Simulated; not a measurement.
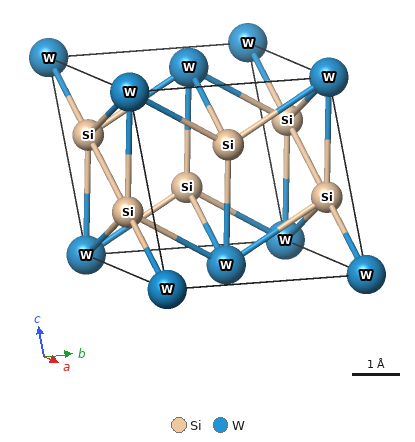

The input geometry (ball-and-stick view of the cell 2 times as large as that of the calculation, set on its symmetry axes, seen slightly off an axis).

# Field-gradient calculation, with input and output: WSi₂

WSi₂ (C2/m, 3 atoms in the cell), computed with DFT, PBE, PAW with the program's default frozen-core files, scalar-relativistic, no spin polarisation.

The structure derives from an entry of the Crystallography Open Database. It belongs to a series of runs on one base structure; here: equal xy, yz and zx shear strains of -3 %, PAW files. Figures and captions count atoms from 1; the log counts them from 0 in places.

The input:
```yaml
crystal:
  lattice:
    - [-1.68919, 1.57099, 3.94]
    - [1.57099, -1.68919, 3.94]
    - [1.64101, 1.64101, -3.98818]
  atoms:
    - { symbol: Si, position: [0.333, 0.333, 0.0] }
    - { symbol: Si, position: [0.667, 0.667, 0.0] }
    - { symbol: W, position: [0.0, 0.0, 0.0] }
kpoints:
  mp_grid: { grid: [11, 11, 14] }
scf:
  occupations: { method: fermi_dirac, width: 0.05 }
hamiltonian:
  xc: pbe
  pseudopotentials: { kind: paw }
output:
  forces: true
  stress: true
  eigenvalues: true
  efg: { contact_densities: true }
  write_density: true
  write_potential: true
  elf: true
  volumetric_format: npy
```

Launched with:
```bash
dft run input.yaml --threads 1 --pin off --max-ram 6144MiB --backend cpu --events-out ev --progress --plain --runs-dir out
```

What the program printed:
```
W: output.efg is read without spin–orbit coupling, which moves field gradients at and beside such atoms by some per cent and up to a factor of two; PAW files take it under magnetization.noncollinear and magnetization.spin_orbit
Engine: dft, aarch64-unknown-linux-gnu
Pseudopotentials: kind: paw
Pseudopotential: Si, paw, valence charge 4, recommended cutoff 420 eV (normal), Si.paw
Pseudopotential: W, paw, valence charge 14, recommended cutoff 420 eV (normal), W.paw
Functional definition: PBE
  parameter kappa = 0.804
  parameter beta = 0.06672455060314922
  exchange = pbe_x(kappa = kappa, mu = beta*pi^2/3)
  correlation = pbe_c(beta = beta)
Crystal: 3 atoms, lattice volume = 40.621 Å³
Basis set: ecut = 420 eV, 815 PW (Γ), exchange–correlation on 64×64×64 points (8 copies of the dense FFT grid, shifted against one another)
Bands: 15, of which v1, the nominal top of the filled ones, is band 11 counted from 1 (10 counted from 0)
Symmetry: 4 space group operations
Space group: C2/m (ITA 12), of the structure as read, at distance tolerance 3.4e-5 Å
k-points: 468 of 1694
Non-local potential: Si, projectors of the file, l = 0: 2, l = 1: 2, l = 2: 2
Non-local potential: W, projectors of the file, l = 0: 3, l = 1: 2, l = 2: 2, l = 3: 1
PAW form: soft (Blöchl's): semilocal exchange-correlation on the pseudo side does not see the compensation charge
PAW one-centre angular grid: Si, 110 points (default); XC on 64 Gauss nodes
PAW one-centre angular grid: W, 590 points (default); XC on 64 Gauss nodes
Initial density: superposition of atomic densities (neutral atoms: chi_scale 0, normalization atom), corrected by the library's trained network
Initial wavefunctions: pseudopotential atomic-orbital guess
Functional: x = pbe(κ = 0.804, μ = 0.2195149727645171), c = pbe(β = 0.06672455060314922)
SCF iter   1: F=—  HF=-11657.380908 eV  |F-HF|=—  |Δ(HF+E_count)|=         —  Δρ=3.70e-3  dr2=2.88e-3  ethr=1.77e-3  ⟨swp⟩=5.4  Hψ=41205  notcnv=0
preconditioner: auto → Kerker (q_TF=auto, 2.463 Å⁻¹)  [metal: Δε(μ)=0.018 eV  Ē_g=8.071 eV  σ=0.050 eV  W_gap=0.09  n_scr=10 (ndim 8)  ℏωp=21.8 eV  f_vac=0.000  D(μ)=0.39/eV (n_scr^D=0)]
SCF iter   2: F=—  HF=-11657.380976 eV  |F-HF|=—  |Δ(HF+E_count)|=   6.84e-5  Δρ=2.10e-3  dr2=1.09e-3  ethr=1.31e-5  ⟨swp⟩=1.0  Hψ=10769  notcnv=0
SCF iter   3: F=—  HF=-11657.380962 eV  |F-HF|=—  |Δ(HF+E_count)|=   1.48e-5  Δρ=2.05e-4  dr2=2.02e-5  ethr=4.94e-6  ⟨swp⟩=2.3  Hψ=9861  notcnv=0
SCF iter   4: F=—  HF=-11657.380962 eV  |F-HF|=—  |Δ(HF+E_count)|=   8.44e-7  Δρ=7.70e-5  dr2=1.95e-6  ethr=9.19e-8  ⟨swp⟩=2.3  Hψ=10201  notcnv=0
SCF iter   5: F=—  HF=-11657.380962 eV  |F-HF|=—  |Δ(HF+E_count)|=   2.64e-7  Δρ=1.40e-5  dr2=1.02e-7  ethr=8.87e-9  ⟨swp⟩=2.5  Hψ=10244  notcnv=0
SCF iter   6: F=-11657.380962 eV  HF=-11657.380962 eV  |F-HF|=1.44e-9  |Δ(HF+E_count)|=   1.41e-8  Δρ=2.63e-6  dr2=3.26e-9  ethr=4.55e-10  ⟨swp⟩=8.2  Hψ=39076  notcnv=0
SCF 1 converged in 6 iterations: F = -11657.380962 eV  dr2 = 3.26e-9
  greatest PAW one-centre occupation: 0.999 electrons in one spin orbital (limit 2), on the W atom at site 2 (counted from 0), in its partial waves of l = 0
```

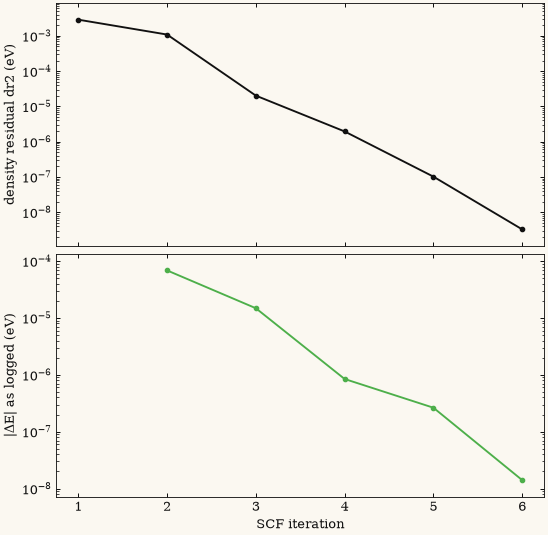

Convergence of the self-consistent field: density residual dr2 and size of the energy change against the SCF iteration. The residual falls at every step.

```
SCF converged after 6 iterations
Free energy (F): -11657.380962 eV
Harris-Foulkes:  -11657.380962 eV  (|F-HF|=1.44e-9)
Internal energy: -11657.377819 eV  (E = F + TS)
E sigma→0 (E₀):  -11657.379391 eV
Entropy (-TS):   -0.003143 eV (-1.048 meV/atom)
Fermi energy:    16.675970 eV
--- Per-component energies (eV) ---
  E_band       = -81.854798
  E_kinetic    = 541.125001
  E_local      = -949.115945  (includes V_loc(G=0)·N_el)
  E_nonlocal   = 50.696461
  E_hartree    = 372.275517
  E_xc         = -381.878745
  E_vxc        = -338.525945  (∫ρ·V_xc dr)
  E_paw        = -9588.329202  (= ΣΔE_a)
  E_vpaw       = -130.586648  (= ΣTr[D̂ρ^β])
  E_aug_tail   = -0.000054  (compensation charges beyond the density's cutoff)
  E_ewald      = -1702.150851
  E_smearing   = -0.003143  (= −TS)
  E_closure    = 0.000000  (closes the sum)
  Σ components = -11657.380962   (vs F -11657.380962, Δ=0.00e0)
--- Forces (eV/Å), atoms counted from 1 ---
  atom   1  Si    -0.06338371    -0.06338371     0.17921560
  atom   2  Si     0.06338371     0.06338371    -0.17921560
  atom   3  W      0.00000000    -0.00000000     0.00000000
  max |Σ_I F_I| component: 9.86e-32 eV/Å
--- Stress (GPa, compression-positive) ---
        3.307106       6.633091       6.567567
        6.633091       3.307106       6.567567
        6.567567       6.567567       0.730013
  P = ⅓ Tr σ = 2.4481 GPa (24.481 kbar)
--- PAW observables at the nuclei: V_zz in 10²¹ V/m², potentials from the cell's mean, atoms counted from 1 ---
  atom   1  Si V_zz =    -1.398537   η = 0.6175   by run symmetry: allowed
            electrostatic potential = -1370.368440 V   contact ρ = 12810.204875 e/Å³
  atom   2  Si V_zz =    -1.398537   η = 0.6175   by run symmetry: allowed
            electrostatic potential = -1370.368440 V   contact ρ = 12810.204875 e/Å³
  atom   3  W  V_zz =   -17.278323   η = 0.4814   by run symmetry: allowed
            electrostatic potential = -14812.975229 V   contact ρ = 8821963.918768 e/Å³
--- Band table (eV; the first three rows and the last of 468) ---
  k-point 0: bands = ["-57.1279", "-21.4408", "-21.3953", "-21.3909", "2.6078", "9.8698", "12.8406", "13.3323", "13.6025", "14.1236", "17.3192", "19.1977", "19.4303", "19.9616", "20.1088"]
  k-point 1: bands = ["-57.1272", "-21.4398", "-21.4048", "-21.4003", "2.7794", "10.0279", "12.2719", "13.2954", "13.7182", "14.1784", "16.6295", "19.0594", "19.7721", "19.9367", "20.2610"]
  k-point 2: bands = ["-57.1251", "-21.4438", "-21.4315", "-21.4189", "3.2815", "10.4526", "11.5957", "12.6015", "13.5258", "14.7084", "15.1762", "19.0171", "20.0233", "20.2083", "20.8075"]
  k-point 467: bands = ["-57.1275", "-21.4554", "-21.4005", "-21.3967", "4.8245", "5.8263", "12.8153", "13.8544", "15.7477", "15.7996", "15.9491", "16.2925", "17.6249", "21.1253", "21.7287"]
```

File rho_z.tsv:
```
# z_ang	rho[e/angstrom^3]
# format = dft-planar-average/11
# lattice	-1.689190000	1.570990000	3.940000000
# lattice	1.570990000	-1.689190000	3.940000000
# lattice	1.641010000	1.641010000	-3.988180000
# sites	3
# site	14	-0.039360600	-0.039360600	2.624040000
# site	14	-0.078839400	-0.078839400	5.255960000
# site	74	0.000000000	0.000000000	0.000000000
0.000000	7.987863e-1
0.144196	7.954054e-1
0.288391	7.846178e-1
0.432587	7.648911e-1
0.576783	7.347896e-1
0.720978	6.940215e-1
0.865174	6.440514e-1
1.009370	5.880384e-1
1.153565	5.301724e-1
1.297761	4.747174e-1
1.441957	4.251562e-1
1.586152	3.837214e-1
1.730348	3.513519e-1
1.874544	3.279156e-1
2.018739	3.125393e-1
2.162935	3.040185e-1
2.307131	3.013152e-1
2.451326	3.040185e-1
2.595522	3.125393e-1
2.739718	3.279156e-1
2.883913	3.513519e-1
3.028109	3.837214e-1
3.172305	4.251562e-1
3.316500	4.747174e-1
3.460696	5.301724e-1
3.604892	5.880384e-1
3.749087	6.440514e-1
3.893283	6.940215e-1
4.037479	7.347896e-1
4.181674	7.648911e-1
4.325870	7.846178e-1
4.470066	7.954054e-1
```

File v_z.tsv:
```
# z_ang	v_es[eV]	v_tot[eV]
# format = dft-planar-average/11
# xc	pbe
# density_cutoff_ev	1680
# datasets	Si=:simpson_from_first_knot:soft	W=:simpson_from_first_knot:soft
# lattice	-1.689190000	1.570990000	3.940000000
# lattice	1.570990000	-1.689190000	3.940000000
# lattice	1.641010000	1.641010000	-3.988180000
# sites	3
# site	14	-0.039360600	-0.039360600	2.624040000
# site	14	-0.078839400	-0.078839400	5.255960000
# site	74	0.000000000	0.000000000	0.000000000
0.000000	-4.575219e0	-1.927593e1
0.144196	-4.387767e0	-1.904548e1
0.288391	-3.831307e0	-1.836016e1
0.432587	-2.923835e0	-1.723890e1
0.576783	-1.695496e0	-1.571432e1
0.720978	-1.881315e-1	-1.383437e1
0.865174	1.545876e0	-1.166781e1
1.009370	3.443332e0	-9.312200e0
1.153565	5.427745e0	-6.892271e0
1.297761	7.405835e0	-4.541470e0
1.441957	9.270051e0	-2.377115e0
1.586152	1.091347e1	-4.879890e-1
1.730348	1.225735e1	1.066035e0
1.874544	1.327360e1	2.255183e0
2.018739	1.397890e1	3.081817e0
2.162935	1.439565e1	3.563808e0
2.307131	1.453271e1	3.720162e0
2.451326	1.439565e1	3.563808e0
2.595522	1.397890e1	3.081817e0
2.739718	1.327360e1	2.255183e0
2.883913	1.225735e1	1.066035e0
3.028109	1.091347e1	-4.879890e-1
3.172305	9.270051e0	-2.377115e0
3.316500	7.405835e0	-4.541470e0
3.460696	5.427745e0	-6.892271e0
3.604892	3.443332e0	-9.312200e0
3.749087	1.545876e0	-1.166781e1
3.893283	-1.881315e-1	-1.383437e1
4.037479	-1.695496e0	-1.571432e1
4.181674	-2.923835e0	-1.723890e1
4.325870	-3.831307e0	-1.836016e1
4.470066	-4.387767e0	-1.904548e1
```

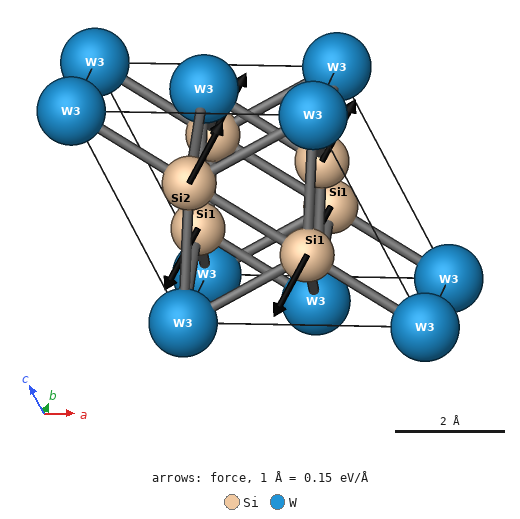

Forces on the atoms as black arrows (ball-and-stick view of the cell 2 times as large as that of the calculation, set on its symmetry axes, seen at an oblique angle; atoms are numbered from 1 in the order of the input). The largest act on Si1, Si2 (0.20 eV/Å). The geometry is not a stationary point of this energy.

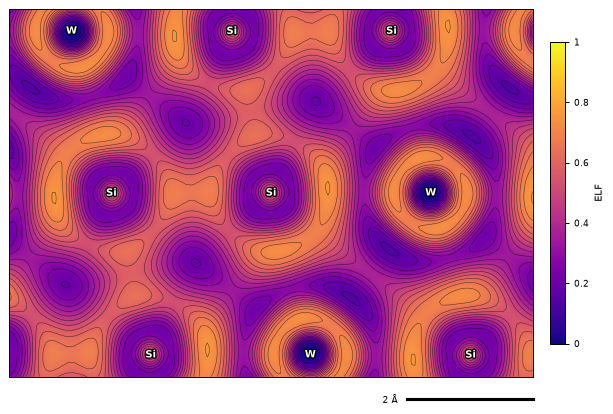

Electron localisation function on the (111) plane of the conventional cell. Atoms in the plane: Si and W. Si–Si (2.54 Å): the ELF peaks at about 0.70 between the atoms. Si–W (2.55 Å): the ELF is about 0.50 at the midpoint. Si–W (2.65 Å): the ELF is about 0.45 at the midpoint. The strong features right at W lie inside the PAW spheres (semicore, d or f shells) and say nothing about bonding. In a PAW calculation such maps are meaningful between the atoms, not at the nuclei.

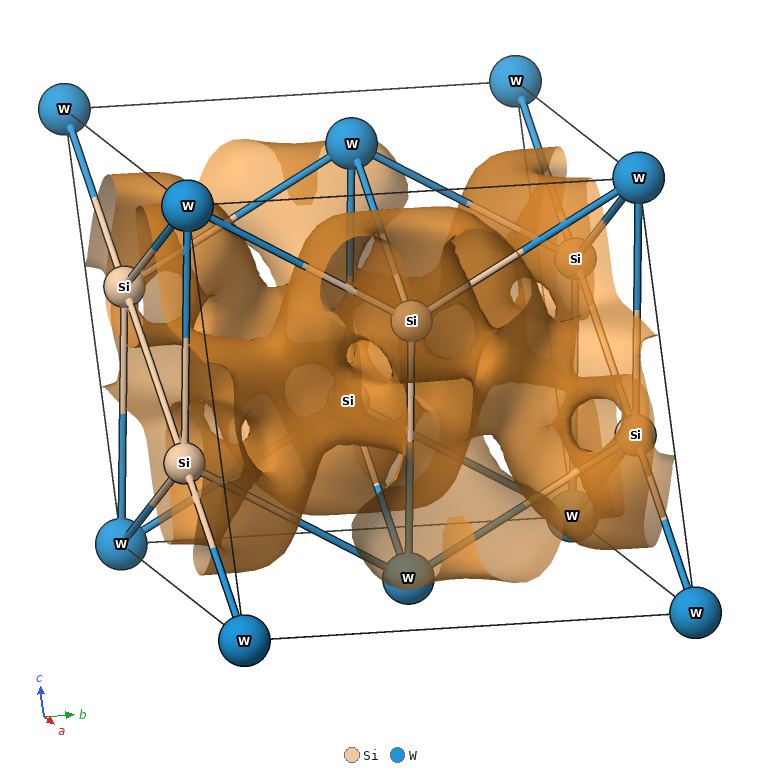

Isosurface of the ELF at 0.55 (orange), seen slightly off an axis. Core shells and regions of very low density are left out. Sticks mark near contacts. The outline is the cell set on symmetry axes. Along the contacts the grid gives the following. Si–Si (2.54 Å): the ELF peaks at about 0.70 between the atoms. Si–W (2.55 Å): the ELF is about 0.50 at the midpoint.

Summary:

| quantity | value |
| --- | --- |
| outcome | converged |
| space group (tolerance 0.01 Å) | C2/m (12) |
| electrons treated | 22 |
| free energy | −11657.3810 eV |
| Fermi energy | 16.676 eV |
| pressure | 2.45 GPa |
| field gradient V_zz (10²¹ V/m²) | Si −1.40, Si −1.40, W −17.28 |
| largest force (length of the vector) | 0.200 eV/Å |
| hardware | 1 thread of Arm Neoverse V1, 24 GiB of memory available, shared host |
| wall time | 25 s |
| peak memory | 0.57 GiB |

Notes:

The program warns: the field gradients leave out spin–orbit coupling. Spin–orbit coupling is left out, which matters for W.
